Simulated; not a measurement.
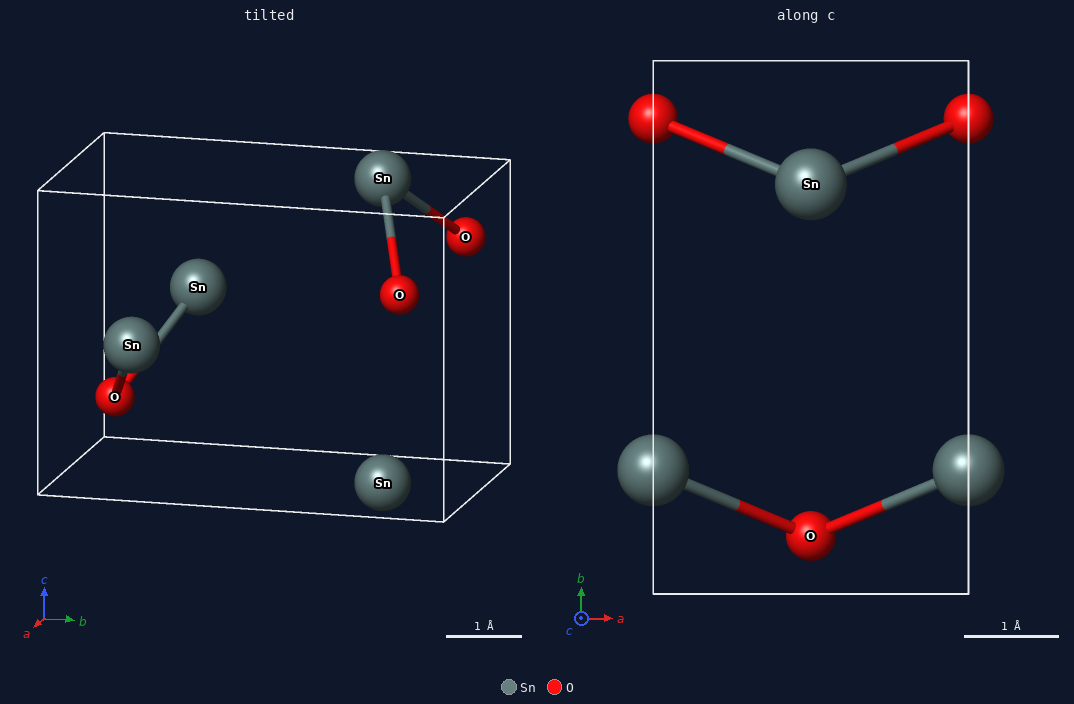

Shown here is a ball-and-stick view of the crystal, taken slightly off an axis and along the c axis. One conventional unit cell is framed, with atoms on its boundary repeated.

SnO, space group Pmn2_1 (No. 31), a = 3.36 Å, b = 5.67 Å, c = 4.22 Å, α = 90.00°, β = 90.00°, γ = 90.00°.

Level of theory and settings: unnamed code, DFT PBE+D3(BJ), scalar-relativistic, plane waves, PAW, a kinetic-energy cutoff of 420 eV, an 8×6×6 sampling of the Brillouin zone, Gaussian smearing of 0.02 eV, no spin polarisation.

> Classify it as metallic or gapped, with the value.

A semiconductor at this level, with a gap of 1.41 eV on the k-mesh (the true edges may lie between mesh points, so the gap can be somewhat smaller).

> Under what pressure is the structure?

The computed pressure is -1.3 GPa (stretched: it would shrink).

Provenance: a structure listed in the Materials Project. Earlier steps of the study may have refined or changed the cell and positions. The program was used for an electronic-structure calculation on it.

Run time: the PBE+D3(BJ) single point behind this (4 atoms in its input) needed 17 s of wall time on one thread (processor not recorded). The program was a development build.
